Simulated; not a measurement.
# How the atoms of ZnCdS₂ vibrate

ZnCdS₂, trigonal, space group P3m1 (No. 156); a = 3.885 Å and c = 6.461 Å. Drawn is one of the zone-centre modes. The arrows give direction and relative size of each atom's displacement. Modes computed with LDA by linear response (a plane-wave cutoff of 420 eV and 9 × 9 × 4 k-points).

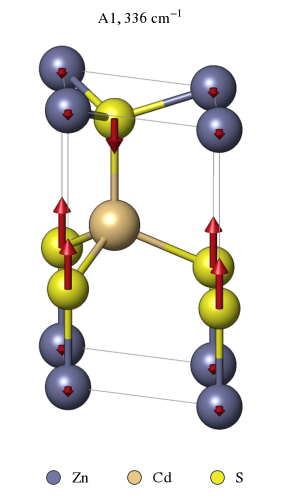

The A1 mode at 336 cm⁻¹: S has 95 % of the kinetic energy. The electric field that a polar vibration sets up near the zone centre splits off a longitudinal mode at a higher frequency, which isn't drawn here.

Whether ZnCdS₂ takes this structure at room conditions isn't tested here.

Run time: 77 s on 4 threads of Intel Xeon Platinum 8488C (Sapphire Rapids), shared host (DFPT phonons, LDA, ZnCdS2, 4 atoms, k-mesh 9×9×4, cutoff 420 eV).
